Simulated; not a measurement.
**Single-point calculation of GaBrCl$_{2}$**

The run: single-point calculation of GaBrCl$_{2}$. Method and program: RKS B2PLYP (frozen core)/def2-TZVPP.

The geometry comes from this level: PBE0-D4/def2-TZVP.

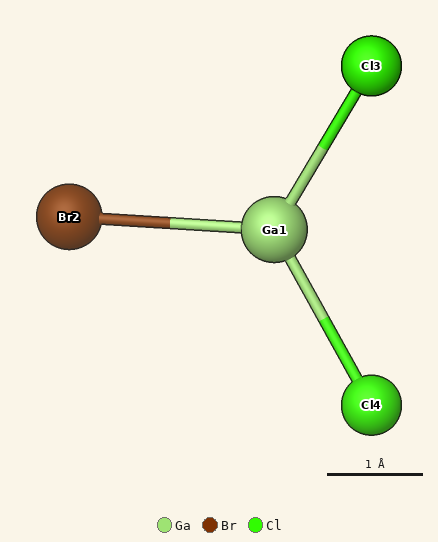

*The structure (ball-and-stick view, seen at a tilt; atoms are numbered from 1 in the order of the input). Sticks mark near contacts.*

Bond lengths as drawn: Br–Ga 2.25 Å and Cl–Ga 2.11 Å.

**Input file**
```yaml
crystal:
  periodic: [false, false, false]
  atoms:
    - {symbol: Ga, position_ang: [0.876658, -0.186890, -0.020533]}
    - {symbol: Br, position_ang: [1.267871, 1.917354, -0.729640]}
    - {symbol: Cl, position_ang: [0.532702, -1.739243, -1.414697]}
    - {symbol: Cl, position_ang: [0.849867, -0.631781, 2.046627]}
basis:
  gaussian: {orbitals: def2-TZVPP}
hamiltonian: {xc: {name: B2PLYP}}
```

Command:
```bash
dft run in.yaml --threads 8 --pin off --events-out ev --progress --plain --max-ram 19148MiB
```

**What the program printed**
```
Functional definition: B2PLYP
  name "B2PLYP"
  cite "Grimme, J. Chem. Phys. 124, 034108 (2006) doi:10.1063/1.2148954"
  cite "Becke, Phys. Rev. A 38, 3098 (1988) doi:10.1103/PhysRevA.38.3098"
  cite "Lee, Yang & Parr, Phys. Rev. B 37, 785 (1988) doi:10.1103/PhysRevB.37.785"
  parameter a = 0.53
  parameter c = 0.27
  exchange = (1 - a)*b88_x + a*exact_x
  correlation = (1 - c)*lyp_c + c*(mp2_os + mp2_ss)
1148 factors; integrals over basis functions are off by at most 9.4e-4 eV
mean field evaluation 1: about -147438.7711 eV, gradient 2.4e1 eV
mean field evaluation 2: about -147438.8740 eV, gradient 2.4e1 eV
mean field evaluation 4: about -147440.1222 eV, gradient 2.3e0 eV
mean field evaluation 8: about -147440.1331 eV, gradient 2.2e-1 eV
mean field evaluation 16: about -147440.1332 eV, gradient 3.4e-5 eV
mean field -147440.13320837 eV, -5418.3249568960 hartree, gradient 1.4e-6 eV, S^2 0.000000; 0 other end points of the search recorded, 0 dependent functions left out
28 core orbitals not correlated: weight in the atoms' cores, before any rotation towards them, 1.000 or more for the frozen orbitals, at most 0.000 for the correlated occupied ones
reference -147440.13336892 eV, -5418.3249627958 hartree; 22, 22 occupied and 130, 130 virtual orbitals, 1148 factors
second order -28.29647034 eV of doubles, -0.00000000 eV of singles
Total energy: -147447.77341591 eV, -5418.6057293442 hartree
```

**Key numbers**

- outcome: converged
- total energy: −147447.7734 eV
- mean-field energy: −147440.1334 eV
- SCF solution under orbital rotations: stable
- hardware: 8 threads of Arm Neoverse V2, 23 GiB of memory available, shared host
- wall time: 2.1 s (CPU time 15 s)
- peak memory: 0.51 GiB
